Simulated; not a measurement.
Single-point calculation, with input and output: Ti4Al4Ag

System: Ti4Al4Ag (slab, 9 atoms in the cell).
Method: DFT, PBEsol, plane waves, PAW, no spin polarisation.

The structure derives from an entry of the Crystallography Open Database. Figures and captions count atoms from 1; the log counts them from 0 in places.

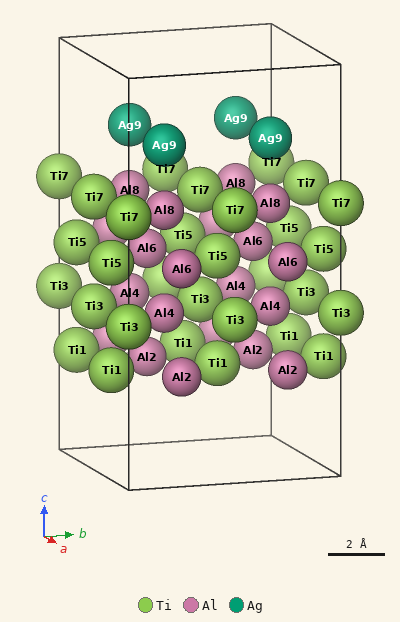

Fig. 1: The structure as given in the input (spheres-only view of the 2 × 2 repeat of the cell, with the vacuum cut short, seen slightly off an axis; atoms are numbered from 1 in the order of the input).

## The input
```yaml
crystal:
  lattice:
    - [3.952951199, 0.0, 0.0]
    - [0.0, 4.038740475, 0.0]
    - [0.0, 0.0, 24.9294267985]
  atoms:
    - { symbol: Ti, position: [0.5, 0.0, 0.3409625126] }
    - { symbol: Al, position: [0.0, 0.5, 0.3409625126] }
    - { symbol: Ti, position: [0.0, 0.0, 0.4202453463] }
    - { symbol: Al, position: [0.5, 0.5, 0.4202453463] }
    - { symbol: Ti, position: [0.5, 0.0, 0.4996858833] }
    - { symbol: Al, position: [0.0, 0.5, 0.500789808] }
    - { symbol: Ti, position: [0.0, 0.0, 0.5821313796] }
    - { symbol: Al, position: [0.5, 0.5, 0.5721516426] }
    - { symbol: Ag, position: [0.5, 0.5, 0.668271343] }
basis:
  ecutwfc: 420
kpoints:
  mp_grid: { grid: [7, 7, 1] }
hamiltonian:
  xc: pbesol
scf:
  occupations: { method: gaussian, width: 0.1 }
  initial_density: { chi_scale: 0.0 }
output:
  forces: true
  eigenvalues: true
efield:
  axis: 3
  dipole_correction: true
  ramp_width: 0.04
```

Machine: 1 thread of Intel Xeon (Sapphire Rapids), 32 GiB of memory available, shared host.

Launched with:
```bash
dft run input.yaml --threads 1 --pin off --max-ram 2560MiB --backend cpu --events-out ev --progress --plain --runs-dir out
```

## Output
```
Engine: dft, x86_64-unknown-linux-gnu
Pseudopotentials: kind: paw
Pseudopotential: Ti, paw, valence charge 12, recommended cutoff 420 eV (normal), Ti.paw
Pseudopotential: Al, paw, valence charge 3, recommended cutoff 420 eV (normal), Al.paw
Pseudopotential: Ag, paw, valence charge 19, recommended cutoff 420 eV (normal), Ag.paw
Functional definition: PBEsol
  exchange = pbesol_x
  correlation = pbesol_c
Crystal: 9 atoms, lattice volume = 397.997 Å³
Basis set: ecut = 420 eV, 7815 PW (Γ), exchange–correlation on 54×54×360 points (8 copies of the dense FFT grid, shifted against one another)
Bands: 49, of which v1, the nominal top of the filled ones, is band 40 counted from 1 (39 counted from 0)
Symmetry: 4 space group operations
Space group: Pmm2 (ITA 25), of the structure as read, at distance tolerance 7.4e-5 Å
k-points: 16 of 49
Non-local potential: Ti, projectors of the file, l = 0: 3, l = 1: 2, l = 2: 3, l = 3: 1
Non-local potential: Al, projectors of the file, l = 0: 2, l = 1: 2, l = 2: 1
Non-local potential: Ag, projectors of the file, l = 0: 3, l = 1: 2, l = 2: 2, l = 3: 1
PAW form: soft (Blöchl's): semilocal exchange-correlation on the pseudo side does not see the compensation charge
PAW frozen core: Ti, regenerated for the run's functional, and the local potential with it (the file was generated under x = pbe(κ = 0.804, μ = 0.2195149727645171), c = pbe(β = 0.06672455060314922))
PAW frozen core: Al, regenerated for the run's functional, and the local potential with it (the file was generated under x = pbe(κ = 0.804, μ = 0.2195149727645171), c = pbe(β = 0.06672455060314922))
PAW frozen core: Ag, regenerated for the run's functional, and the local potential with it (the file was generated under x = pbe(κ = 0.804, μ = 0.2195149727645171), c = pbe(β = 0.06672455060314922))
PAW one-centre angular grid: Ti, 590 points (default); XC on 64 Gauss nodes
PAW one-centre angular grid: Al, 110 points (default); XC on 64 Gauss nodes
PAW one-centre angular grid: Ag, 590 points (default); XC on 64 Gauss nodes
Initial density: superposition of atomic densities (chi_scale 0, normalization cell)
Initial wavefunctions: pseudopotential atomic-orbital guess
Functional: x = pbesol(κ = 0.804, μ = 0.12345679012345678), c = pbesol(β = 0.046)
SCF iter   1: F=—  HF=-19522.992947 eV  |F-HF|=—  |Δ(HF+E_count)|=         —  Δρ=6.96e-2  dr2=1.71e2  ethr=3.10e-3  p=-0.019 e·Å  D=-8.63e-3 V/Å  ΔV_dip=0.22 eV  dr2_dipole=2.35e1  V_vac-E_F(+/−)=7.74/7.52 eV  ⟨swp⟩=9.2  Hψ=3889  notcnv=0
efield: sawtooth ramp at fractional position 0.9846 (placed from the atoms, in the widest stretch of the axis that holds none; the zero of the levels goes with the place), width 0.0400; the density the first Hamiltonian is built on has a dipole p = -0.019 e·Å; the dipole correction subtracts the counter field D = -8.63e-3 V/Å, which shifts the + side's vacuum level by +0.22 eV against the − side's; the planar-averaged density in the ramp window peaks in size at 3.3e-6 e/Å³
preconditioner: auto → LDOS  [metal: Δε(μ)=0.013 eV  Ē_g=3.676 eV  σ=0.100 eV  W_gap=0.07  n_scr=60 (ndim 8)  ℏωp=11.6 eV  f_vac=0.522  D(μ)=8.69/eV (n_scr^D=50)  β→1.0]
SCF iter   2: F=—  HF=-19518.537225 eV  |F-HF|=—  |Δ(HF+E_count)|=    4.46e0  Δρ=7.19e-2  dr2=4.16e1  ethr=3.10e-3  p=0.044 e·Å  D=2.00e-2 V/Å  ΔV_dip=-0.50 eV  dr2_dipole=3.26e-1  V_vac-E_F(+/−)=3.11/3.61 eV  ⟨swp⟩=5.5  Hψ=2221  notcnv=0  defer=35
SCF iter   3: F=—  HF=-19515.316005 eV  |F-HF|=—  |Δ(HF+E_count)|=    3.22e0  Δρ=1.23e-2  dr2=5.14e0  ethr=3.10e-3  p=0.005 e·Å  D=2.31e-3 V/Å  ΔV_dip=-0.06 eV  dr2_dipole=1.66e0  V_vac-E_F(+/−)=4.49/4.55 eV  ⟨swp⟩=4.3  Hψ=2130  notcnv=0  defer=26
SCF iter   4: F=—  HF=-19515.156896 eV  |F-HF|=—  |Δ(HF+E_count)|=   1.59e-1  Δρ=1.52e-2  dr2=1.24e0  ethr=3.10e-3  p=0.093 e·Å  D=4.21e-2 V/Å  ΔV_dip=-1.05 eV  dr2_dipole=3.73e-3  V_vac-E_F(+/−)=3.13/4.18 eV  ⟨swp⟩=4.9  Hψ=1944  notcnv=0  defer=31
SCF iter   5: F=—  HF=-19514.954308 eV  |F-HF|=—  |Δ(HF+E_count)|=   2.03e-1  Δρ=7.21e-3  dr2=5.19e-1  ethr=1.57e-3  p=0.064 e·Å  D=2.91e-2 V/Å  ΔV_dip=-0.73 eV  dr2_dipole=4.78e-4  V_vac-E_F(+/−)=3.34/4.06 eV  ⟨swp⟩=2.6  Hψ=1311  notcnv=0  defer=30
SCF iter   6: F=—  HF=-19514.913714 eV  |F-HF|=—  |Δ(HF+E_count)|=   4.06e-2  Δρ=2.18e-3  dr2=4.30e-2  ethr=6.57e-4  p=0.055 e·Å  D=2.48e-2 V/Å  ΔV_dip=-0.62 eV  dr2_dipole=2.95e-4  V_vac-E_F(+/−)=3.47/4.09 eV  ⟨swp⟩=2.0  Hψ=1063  notcnv=0  defer=31
SCF iter   7: F=—  HF=-19514.911011 eV  |F-HF|=—  |Δ(HF+E_count)|=   2.70e-3  Δρ=9.89e-4  dr2=1.34e-2  ethr=5.44e-5  p=0.049 e·Å  D=2.24e-2 V/Å  ΔV_dip=-0.56 eV  dr2_dipole=2.08e-3  V_vac-E_F(+/−)=3.50/4.06 eV  ⟨swp⟩=2.1  Hψ=1062  notcnv=0  defer=31
SCF iter   8: F=—  HF=-19514.910388 eV  |F-HF|=—  |Δ(HF+E_count)|=   6.23e-4  Δρ=1.70e-4  dr2=1.97e-4  ethr=1.70e-5  p=0.044 e·Å  D=2.00e-2 V/Å  ΔV_dip=-0.50 eV  dr2_dipole=2.10e-5  V_vac-E_F(+/−)=3.56/4.06 eV  ⟨swp⟩=2.0  Hψ=962  notcnv=0  defer=31
SCF iter   9: F=—  HF=-19514.910406 eV  |F-HF|=—  |Δ(HF+E_count)|=   1.83e-5  Δρ=6.39e-5  dr2=3.70e-5  ethr=2.49e-7  p=0.042 e·Å  D=1.91e-2 V/Å  ΔV_dip=-0.48 eV  dr2_dipole=1.01e-5  V_vac-E_F(+/−)=3.57/4.05 eV  ⟨swp⟩=3.2  Hψ=1308  notcnv=0  defer=31
SCF iter  10: F=—  HF=-19514.910744 eV  |F-HF|=—  |Δ(HF+E_count)|=   3.37e-4  Δρ=2.27e-5  dr2=6.21e-6  ethr=4.68e-8  p=0.041 e·Å  D=1.85e-2 V/Å  ΔV_dip=-0.46 eV  dr2_dipole=9.90e-7  V_vac-E_F(+/−)=3.58/4.04 eV  ⟨swp⟩=2.1  Hψ=1082  notcnv=0  defer=32
SCF iter  11: F=—  HF=-19514.910745 eV  |F-HF|=—  |Δ(HF+E_count)|=   1.30e-6  Δρ=8.64e-6  dr2=1.30e-6  ethr=7.86e-9  p=0.040 e·Å  D=1.82e-2 V/Å  ΔV_dip=-0.45 eV  dr2_dipole=2.69e-7  V_vac-E_F(+/−)=3.59/4.04 eV  ⟨swp⟩=2.4  Hψ=1071  notcnv=0  defer=32
SCF iter  12: F=—  HF=-19514.910745 eV  |F-HF|=—  |Δ(HF+E_count)|=   2.68e-7  Δρ=3.37e-6  dr2=1.01e-7  ethr=1.65e-9  p=0.040 e·Å  D=1.82e-2 V/Å  ΔV_dip=-0.45 eV  dr2_dipole=2.18e-12  V_vac-E_F(+/−)=3.59/4.04 eV  ⟨swp⟩=2.0  Hψ=974  notcnv=0  defer=32
SCF iter  13: F=-19514.910746 eV  HF=-19514.910745 eV  |F-HF|=3.44e-8  |Δ(HF+E_count)|=   1.03e-7  Δρ=1.20e-6  dr2=1.20e-8  ethr=1.27e-10  p=0.040 e·Å  D=1.82e-2 V/Å  ΔV_dip=-0.45 eV  dr2_dipole=5.17e-11  V_vac-E_F(+/−)=3.59/4.04 eV  ⟨swp⟩=20.6  Hψ=4491  notcnv=0
SCF 1 converged in 13 iterations: F = -19514.910746 eV  dr2 = 1.20e-8
  greatest PAW one-centre occupation: 1.001 electrons in one spin orbital (limit 2), on the Ag atom at site 8 (counted from 0), in its partial waves of l = 0
```

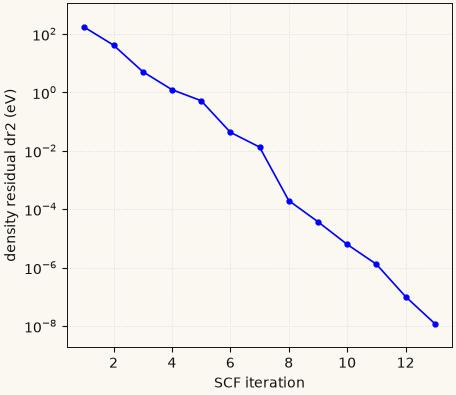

Fig. 2: Convergence of the self-consistent field: density residual dr2 against the SCF iteration. The residual falls at every step.

```
SCF converged after 13 iterations
Free energy (F): -19514.910746 eV
Harris-Foulkes:  -19514.910745 eV  (|F-HF|=3.44e-8)
Internal energy: -19514.853452 eV  (E = F + TS)
E sigma→0 (E₀):  -19514.882099 eV
Entropy (-TS):   -0.057293 eV (-6.366 meV/atom)
Fermi energy:    1.955369 eV
Dipole field:    D = 0.018172 V/Å  (p = 0.039969 e·Å, saw-weighted, corrected)
Work function:   Φ+ = 3.5879 eV   Φ− = 4.0409 eV
Levels:          The Fermi level and band energies are counted from a zero that moves with the ramp; work functions are not
--- Per-component energies (eV) ---
  E_band       = -1719.634056
  E_kinetic    = 1706.269215
  E_local      = -58421.541162  (includes V_loc(G=0)·N_el)
  E_nonlocal   = 168.087826
  E_hartree    = 28386.159524
  E_xc         = -723.424499
  E_vxc        = -830.570606  (∫ρ·V_xc dr)
  E_paw        = -9747.784106  (= ΣΔE_a)
  E_vpaw       = -1114.014689  (= ΣTr[D̂ρ^β])
  E_aug_tail   = 0.000749  (compensation charges beyond the density's cutoff)
  E_efield     = 0.000363  (sawtooth field / dipole correction)
  E_vefield    = -0.203661  (∫n·V_field dr)
  E_ewald      = 19116.421805
  E_core_change = 0.956832  (= ΣΔE_core)
  E_smearing   = -0.057293  (= −TS)
  E_closure    = 0.000000  (closes the sum)
  Σ components = -19514.910746   (vs F -19514.910746, Δ=0.00e0)
--- Forces (eV/Å), atoms counted from 1 ---
  atom   1  Ti     0.00000000     0.00000000     0.41593885
  atom   2  Al     0.00000000     0.00000000     0.07080824
  atom   3  Ti     0.00000000     0.00000000    -0.16021676
  atom   4  Al     0.00000000     0.00000000    -0.32242867
  atom   5  Ti     0.00000000     0.00000000    -0.00387021
  atom   6  Al     0.00000000     0.00000000     0.01366988
  atom   7  Ti     0.00000000     0.00000000    -0.00231003
  atom   8  Al     0.00000000     0.00000000     0.00500750
  atom   9  Ag     0.00000000     0.00000000    -0.01667812
  max |Σ_I F_I| component: 7.93e-5 eV/Å
--- Band table (eV; the first three rows and the last of 16) ---
  k-point 0: bands = ["-89.8317", "-54.8969", "-54.7047", "-54.2614", "-54.1962", "-53.4957", "-53.2812", "-53.2752", "-31.3741", "-31.2255", "-31.2175", "-31.2018", "-31.0332", "-31.0198", "-30.7848", "-30.7176", "-30.6738", "-30.6490", "-30.4563", "-30.4236", "-6.8100", "-5.4961", "-3.7559", "-2.6430", "-2.3666", "-2.3439", "-2.3127", "-1.9937", "-1.9057", "-0.4303", "0.3510", "0.6567", "1.0120", "1.0392", "1.1883", "1.2716", "1.3205", "1.4615", "1.4762", "1.6756", "1.9254", "2.0351", "2.4409", "2.8530", "3.1534", "3.2434", "3.3519", "3.5710", "3.5869"]
  k-point 1: bands = ["-89.8317", "-54.8968", "-54.7046", "-54.2612", "-54.1961", "-53.4957", "-53.2814", "-53.2752", "-31.3739", "-31.2253", "-31.2200", "-31.2016", "-31.0359", "-31.0196", "-30.7881", "-30.7202", "-30.6736", "-30.6486", "-30.4561", "-30.4234", "-6.6295", "-5.3402", "-3.6413", "-2.6079", "-2.4085", "-2.3444", "-2.2713", "-2.0133", "-1.7700", "-0.4924", "-0.3040", "0.3237", "0.6349", "0.8708", "1.1036", "1.2859", "1.4183", "1.5337", "1.6086", "1.7143", "2.2520", "2.3044", "2.5604", "2.8437", "2.9978", "3.1243", "3.3956", "3.6359", "3.6567"]
  k-point 2: bands = ["-89.8317", "-54.8966", "-54.7044", "-54.2610", "-54.1958", "-53.4957", "-53.2817", "-53.2752", "-31.3734", "-31.2256", "-31.2248", "-31.2012", "-31.0417", "-31.0192", "-30.7955", "-30.7260", "-30.6731", "-30.6479", "-30.4558", "-30.4229", "-6.1330", "-4.9220", "-3.3649", "-2.6110", "-2.4139", "-2.3460", "-2.1858", "-2.0566", "-1.6382", "-1.3782", "-0.6595", "-0.2171", "0.2968", "0.3148", "0.9705", "1.1220", "1.3816", "1.8333", "2.0705", "2.1478", "2.1700", "2.4383", "2.6653", "2.8052", "3.2025", "3.2347", "3.4708", "3.5039", "3.9285"]
  k-point 15: bands = ["-89.8317", "-54.8949", "-54.7015", "-54.2364", "-54.2218", "-53.4956", "-53.2819", "-53.2762", "-31.3786", "-31.2383", "-31.2267", "-31.2207", "-31.0458", "-31.0410", "-30.7808", "-30.7523", "-30.6925", "-30.6769", "-30.4139", "-30.4008", "-4.2406", "-3.5702", "-3.2945", "-2.6981", "-2.5547", "-2.5249", "-2.3013", "-2.1083", "-1.8783", "-1.0102", "-0.5203", "-0.1980", "-0.1287", "0.2322", "0.7934", "0.9383", "1.3925", "1.7844", "1.8477", "1.8584", "2.0240", "2.4574", "2.5425", "3.0571", "3.1906", "3.3720", "3.4493", "3.5188", "3.6389"]
```

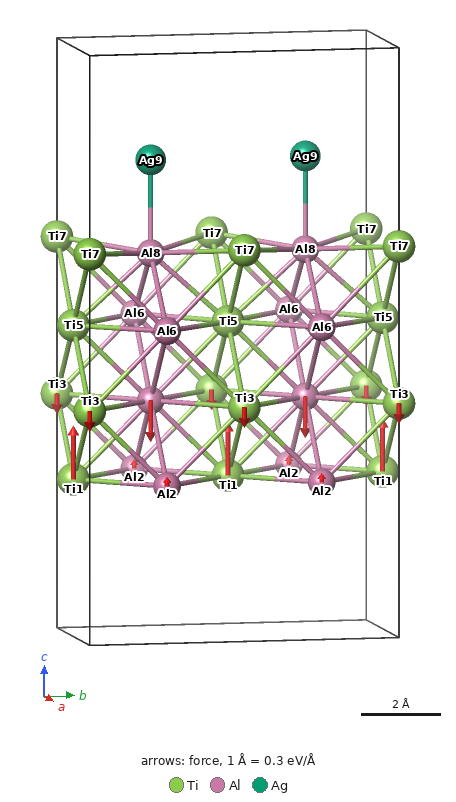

Fig. 3: Forces on the atoms as red arrows (ball-and-stick view of the 1 × 2 repeat of the cell, with the vacuum cut short, seen slightly off an axis; atoms are numbered from 1 in the order of the input); the smallest are left out. The largest act on Ti1 (0.42 eV/Å); Al4 (0.32 eV/Å); Ti3 (0.16 eV/Å). The geometry is not a stationary point of this energy.

## Results in brief

```json
{"quantity": "outcome", "value": "converged"}
{"quantity": "electrons treated", "value": "79"}
{"quantity": "free energy", "value": "−19514.9107 eV"}
{"quantity": "Fermi energy", "value": "1.955 eV"}
{"quantity": "gap on the k-point mesh", "value": "none (metallic)"}
{"quantity": "largest force (length of the vector)", "value": "0.416 eV/Å"}
{"quantity": "wall time", "value": "32 s"}
{"quantity": "peak memory", "value": "0.65 GiB"}
```

## Remarks

Settings chosen away from the usual ones: scf.initial_density.chi_scale set to 0.0.
